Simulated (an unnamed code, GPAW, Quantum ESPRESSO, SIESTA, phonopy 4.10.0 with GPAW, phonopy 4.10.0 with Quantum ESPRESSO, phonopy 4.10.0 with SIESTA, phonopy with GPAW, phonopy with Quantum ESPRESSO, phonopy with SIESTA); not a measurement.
# CsLiMoO4 (F-43m): zone-centre modes from displaced atoms

Is this structure of CsLiMoO4 (F-43m) stable at the zone centre, and do the programs agree?

Method: DFT LDA, plane waves, GBRV ultrasoft pseudopotentials (first level), in Quantum ESPRESSO 7.5.

### 1. The starting structure

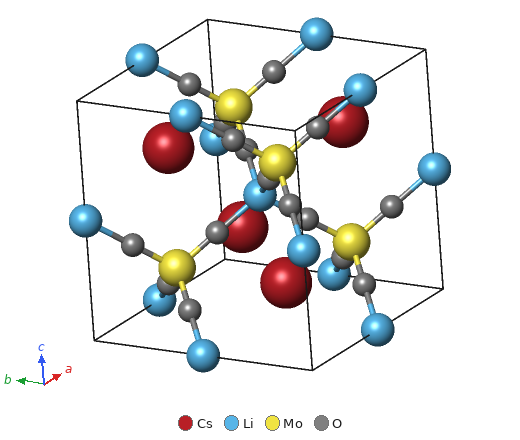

The cell as given, from a free direction (caesium red, lithium blue, molybdenum yellow, oxygen grey). This picture shows the conventional cell, with its axes. Some periodic images of atoms are drawn too.

### 2. A first look

A cheap run with smearing and empty bands tells whether the crystal has a gap, which sets the smearing width and the k meshes later on.

This step: DFT LDA, scalar-relativistic, plane waves, PAW; PAW set soft_1 (unnamed code).

The input, input.yaml:

```yaml
crystal:
  lattice:
    - [0.0, 4.19603097, 4.19603097]
    - [4.19603097, 0.0, 4.19603097]
    - [4.19603097, 4.19603097, 0.0]
  atoms:
    - { symbol: Cs, position: [0.75, 0.75, 0.75] }
    - { symbol: Li, position: [0.5, 0.5, 0.5] }
    - { symbol: Mo, position: [0.25, 0.25, 0.25] }
    - { symbol: O, position: [0.88636748, 0.37121084, 0.37121084] }
    - { symbol: O, position: [0.37121084, 0.37121084, 0.88636748] }
    - { symbol: O, position: [0.37121084, 0.88636748, 0.37121084] }
    - { symbol: O, position: [0.37121084, 0.37121084, 0.37121084] }
kpoints:
  mp_grid: { grid: [4, 4, 4] }
hamiltonian:
  xc: lda
  pseudopotentials: { kind: paw, paw: { folder: soft_1 }, xc_functional: pbe }
scf:
  occupations: { method: gaussian, width: 0.1 }
output:
  forces: true
  stress: true
  eigenvalues: true
```

Started as:

```bash
$ dft run input.yaml --threads 4 --pin off --max-ram 9216MiB --backend cpu --events-out ev --progress --plain --runs-dir out
```

Planned after this: the level's own cell, Quantum ESPRESSO LDA; displaced cells, Quantum ESPRESSO LDA (own cell); from forces to phonons, Quantum ESPRESSO LDA (own cell); the level's own cell, GPAW LDA; displaced cells, GPAW LDA (own cell); force constants by phonopy, GPAW LDA (own cell); side by side: Quantum ESPRESSO LDA GBRV ultrasoft 45 (own cell) and GPAW LDA 650 (own cell); the level's own cell, SIESTA LDA DZP; displaced cells, SIESTA LDA DZP (own cell); force constants by phonopy, SIESTA LDA DZP (own cell); the two compared: Quantum ESPRESSO LDA GBRV ultrasoft 45 (own cell) and SIESTA LDA DZP (own cell); all levels side by side. Settings of the main run: X LDA, P GBRV ultrasoft, cutoff 45 Ry, smearing width 0.002 Ry, 4×4×4 k-mesh, own relaxed cell on, 1×1×1 supercell, displacement 0.02 Å, n displaced cells 5.

**Question.** What will these runs give for the highest and lowest optical mode, Quantum ESPRESSO LDA GBRV ultrasoft 45 (own cell); and highest optical zone-centre mode (first level)?

With Quantum ESPRESSO LDA the optical modes of CsLiMoO4 at the zone centre run from 99i to 975 cm⁻¹, so the structure is a saddle point at this level. Without the LO-TO term the highest polar mode is the transverse one. Each in its own relaxed cell, GPAW LDA 650 misses Quantum ESPRESSO LDA GBRV ultrasoft 45 by 0.91 %, and SIESTA LDA DZP, the farthest, misses it by 1.4 % of its highest frequency (root mean square). GPAW LDA 650 (own cell) and SIESTA LDA DZP (own cell) stand 2.1 % apart by the same measure.

```
highest and lowest optical mode, Quantum ESPRESSO LDA GBRV ultrasoft 45 (own cell) : 975 and -99 cm⁻¹
highest and lowest optical mode, GPAW LDA 650 (own cell)                           : 963 and -98 cm⁻¹
highest and lowest optical mode, SIESTA LDA DZP (own cell)                         : 960 and -88 cm⁻¹
highest optical zone-centre mode (no LO-TO term) (first level)                     : 975.3 cm⁻¹
```

Imaginary modes count as negative numbers here; near zero a small change of the force constants moves a frequency far, so these shares overstate differences in soft modes and another measure could rank the levels otherwise. Every level has imaginary modes at the zone centre, so this structure is a saddle point. No LO-TO term was added to the displaced-cell results, so polar modes near Γ lack their splitting. These are harmonic frequencies at zero temperature: anharmonic shifts and linewidths and thermal expansion are left out. Spin-orbit coupling is left out, which can matter for the heavy elements here. The unnamed code's run uses PAW files made for PBE under another functional. The structure comes from a database and need not be the phase that is stable at ambient conditions.

Measured cost of this study's runs, whether or not they are used above (LDA, CsLiMoO4, 7 atoms, k-mesh 4×4×4), on shared hosts:

| program | run | cutoff | basis | supercell | hardware | wall time |
| --- | --- | --- | --- | --- | --- | --- |
| unnamed code | SCF | 420 eV | – | – | 4 threads of Intel Xeon at 2.70GHz | 2.2 s |

[Host names and launcher messages were left out of these logs when they were recorded.]

[Logs are printed without paths, hosts, clocks, repeated set-up lines and the standing remarks that a program may print on its own settings, such as how far it seeks lower states.]

[Hosts, paths, dates, database ids (printed as entryN), source tags and the programs' standing remarks are cut or masked in the printed files.]
